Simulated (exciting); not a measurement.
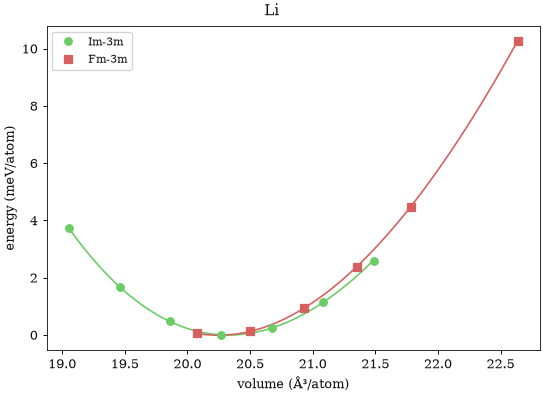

The picture above shows the energy against volume, with one curve for each structure, for Li. Each energy curve has its own zero, so the curves don't rank the structures.

Calculation (exciting sodium): all-electron LAPW DFT, no spin polarisation; energies at scaled volumes of the given cell, shape and fractions fixed, counted from the fit's minimum, third-order Birch-Murnaghan fit. Level: PBE.

| setting | value |
| --- | --- |
| k mesh | 10×10×10 |
| occupations | Fermi–Dirac |
| smearing width | 0.05 eV |
| potentials | all electron LAPW+lo, shipped species files |

The numbers behind the figure:

Im-3m:
```
volume (Å³/atom)  energy (meV/atom)
           19.05               3.73
           19.46               1.67
           19.86               0.49
           20.27              -0.01
           20.68               0.23
           21.08               1.16
           21.49               2.60
```

Fm-3m:
```
volume (Å³/atom)  energy (meV/atom)
           20.07               0.06
           20.50               0.13
           20.93               0.95
           21.35               2.38
           21.78               4.48
           22.64              10.25
```

Cost: 13 of the runs behind this (PBE equation of state) took 11 to 33 s of wall time each (median 17 s), on one thread of Arm Neoverse V1 or Intel Xeon Platinum 8488C (Sapphire Rapids). Launch command: `OMP_NUM_THREADS=1 exciting_smp`. The hosts were shared, so the times are rough.
